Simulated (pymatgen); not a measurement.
# X-ray and neutron powder patterns of KI

KI in the orthorhombic space group Cmcm, a = 5.025 Å, b = 8.510 Å and c = 8.677 Å (computed by DFT). The two patterns below are simulations from the same structure, for Cr Kα radiation (2.2910 Å) and neutrons of 2.41 Å (without magnetic scattering). The axis d doesn’t depend on the wavelength, so lines of the same planes stand at the same place.

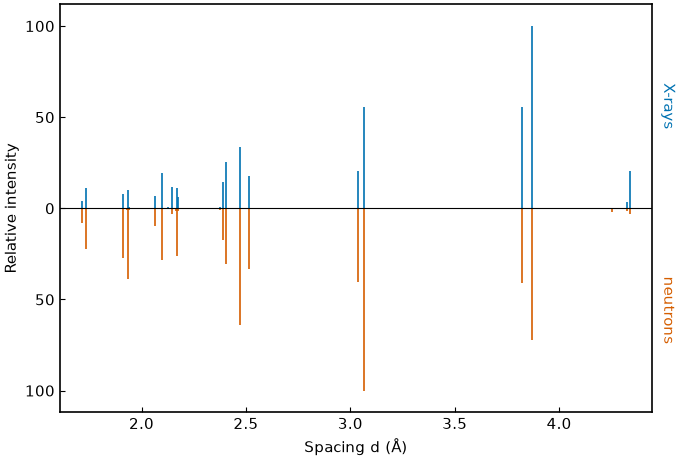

In the range that both cover, (111) (d = 3.872 Å) is the strongest line with X-rays and (112) (d = 3.064 Å) with neutrons. (112) goes from 56 % with X-rays to 100 % with neutrons. (111) goes from 100 % with X-rays to 72 % with neutrons. X-rays scatter from electrons, so I with 53 of them outweighs K with 19, and the atoms' scattering falls off towards small d. Neutrons scatter from nuclei, without such a fall-off, and with scattering lengths that have nothing to do with the number of electrons: 5.3 fm for I and 3.7 fm for K. Both patterns are scaled to their strongest line in the range shown; lines under about 0.5 % are missing. KI normally takes another structure (Fm3̄m).

Run times and hardware (pymatgen, KI), all on 1 thread of Arm Neoverse V1, shared host:

| run | wall time |
| --- | --- |
| X-ray powder pattern | 1.4 s |
| neutron powder pattern | 1.4 s |
